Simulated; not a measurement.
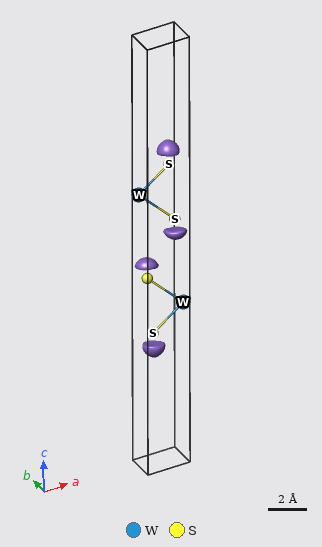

The picture shows: WS$_{2}$. Isosurface of the electron localisation function at 0.9 (purple), seen slightly off an axis. Only the valence region is drawn (cores and ρ < 0.01 e/Å³ removed). Sticks mark near contacts.

Space group P-1; a point of a scan over the structure, not its minimum; a structure from a database of computed crystals, not necessarily the ambient phase; changed on purpose from its base cell (equal engineering shear yz, xz and xy -0.0550, equal normal strain along x, y and z +0.0000); not relaxed (largest force 1.7 eV/Å); PAW files of the earlier set (soft_1).

All numbers below come from DFT PBEsol, scalar-relativistic, plane waves, PAW.

In a PAW calculation such maps are meaningful between the atoms, not at the nuclei.

**Where are the electrons localised?**

The ELF exceeds this value in four lobes on S, pointing away from the bonds (lone pairs), counted in one cell of 6 atoms. Regions shared between cells count once. Profiles from the grid: W–S (2.28 Å): the ELF peaks at about 0.85 in the valence shell of S, 0.8 Å from its nucleus, and is about 0.50 at the midpoint. W–S (2.34 Å): the ELF peaks at about 0.85 in the valence shell of S, 0.8 Å from its nucleus, and is about 0.50 at the midpoint.

The PBEsol single point behind this (6 atoms in its input) needed 77 s of wall time on 2 threads of Arm Neoverse N1, with a peak memory of 0.87 GiB. The command was `dft run input.yaml --threads 2 --pin off --max-ram 4096MiB --backend cpu --events-out ev --progress --plain --runs-dir out`. The host was shared, and the program was a development build.
